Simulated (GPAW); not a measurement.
# Electron bands of MgF₂

Sellaite (MgF₂) in the tetragonal space group P4₂/mnm, with a = 4.625 Å and c = 3.052 Å. The plot shows bands taken from an LDA calculation by GPAW (a plane-wave cutoff of 600 eV). Dots are the computed points. Zero is the top of the valence band.

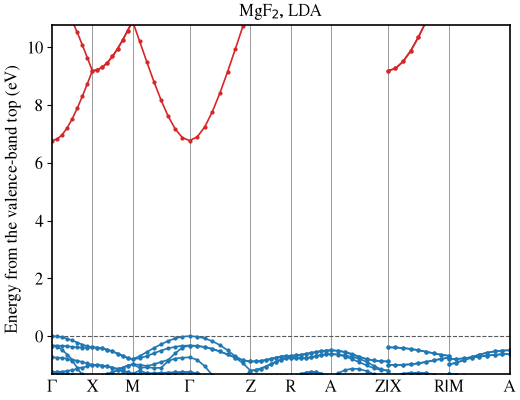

**Where on the path does the valence band peak?** At Γ.

**Where does the lowest empty state lie?** At Γ.

**Is the gap on this path direct, and how large is it?** Direct, 6.77 eV.

Gaps from LDA tend to fall short of measured ones, often by a third or more.

Wall times in the study that this comes from, which may hold more runs than are used here (GPAW, LDA, MgF2, 6 atoms, cutoff 600 eV), all on 8 MPI ranks of AMD EPYC 7R43 (Zen 3), shared host:

| run | k-mesh | wall time |
| --- | --- | --- |
| SCF | 6×6×8 | 21 s |
| bands | – | 23 s |

Each time is that of one step. Some steps read the files of earlier runs, which need not all be listed here.
